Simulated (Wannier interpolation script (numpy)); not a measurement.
# TaP: spin Hall effect against filling

TaP, hexagonal, space group P6̄m2 (No. 187); a = 3.320 Å and c = 3.312 Å. PBE with spin–orbit coupling in the unnamed code, Wannier interpolation from 4 × 4 × 4 to 68 × 68 × 68 k-points, with Fermi occupations at 100 K. σ^z_xy is the flow along x of spin along z, driven by a field along y. Values are in (ħ/e) S/cm and double in the other common unit, ħ/2e. Here x lies along a and z along c.

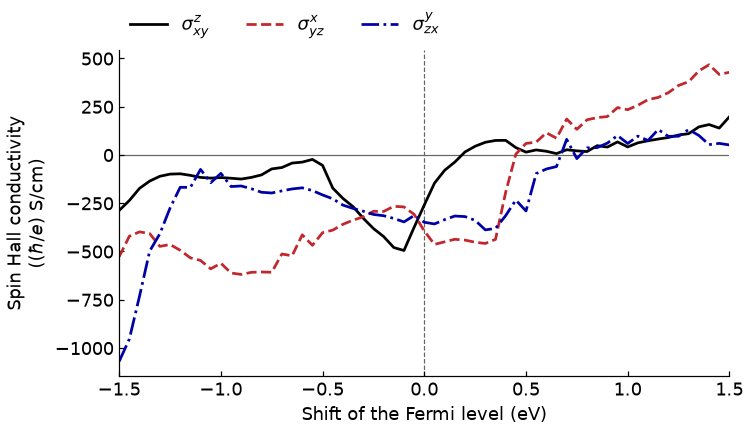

At the Fermi level the component σ^z_xy is −259 (ħ/e) S/cm. A shift by up to 0.1 eV either way takes it anywhere between −495 and −80 (ħ/e) S/cm. σ^z_xy changes sign at about +0.20 eV. Other potentials or Wannier functions can move such values by a tenth or more. Small kinks in the curve can come from the finite mesh. The other components shown are σ^x_yz = −394 and σ^y_zx = −349 (ħ/e) S/cm at the Fermi level, so the response depends on how spin and current lie to the crystal axes. Moving along the axis means filling or emptying the same bands, so it only hints at what an alloy would do. What impurities add to the effect isn't part of this sum. Whether TaP takes this structure at room conditions isn't tested here.

Values given without a source come from calculations.

Run time: 32 s on 2 threads of Arm Neoverse V2, shared host (Wannier interpolation script, sums over meshes up to 68×68×68, PBE, spin-orbit, TaP, 2 atoms, k-mesh 4×4×4, cutoff 420 eV). The earlier runs whose files it reads are not counted.
